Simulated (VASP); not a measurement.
# Bands of CsPbCl₃ along high-symmetry lines under strain

CsPbCl₃, cubic, space group Pm3̄m (No. 221); a = 5.605 Å. Computed with PBEsol in VASP (6 × 6 × 6 k-points). Changes of the cell edges count from the unstrained cell. Each panel has its zero at its own valence-band top.

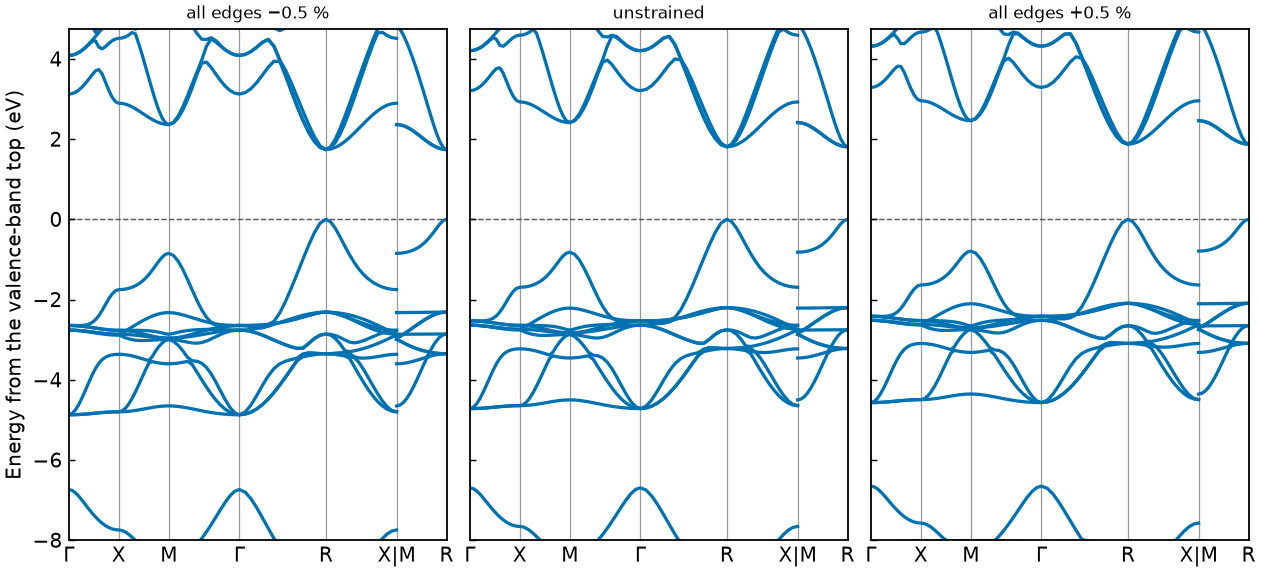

| cell | gap on the path (eV) | smallest vertical gap (eV) | valence top | conduction bottom |
| --- | --- | --- | --- | --- |
| all edges −0.5 % | 1.74 | 1.74 | R | R |
| unstrained | 1.81 | 1.81 | R | R |
| all edges +0.5 % | 1.87 | 1.87 | R | R |

The gap on this path is largest at all edges +0.5 %, 1.87 eV, and smallest at all edges −0.5 %, 1.74 eV. PBEsol as a rule gives too small a gap, so the measured one is probably larger. The run leaves out spin–orbit coupling, which for Pb splits and shifts bands noticeably.

Wall times of the underlying runs (VASP, SCF and bands, PBEsol, CsPbCl3, 5 atoms, k-mesh 6×6×6, cutoff 400 eV): 3 runs, 62 to 79 s each, on 4 MPI ranks of Intel Xeon 6975P-C (Granite Rapids), shared host.
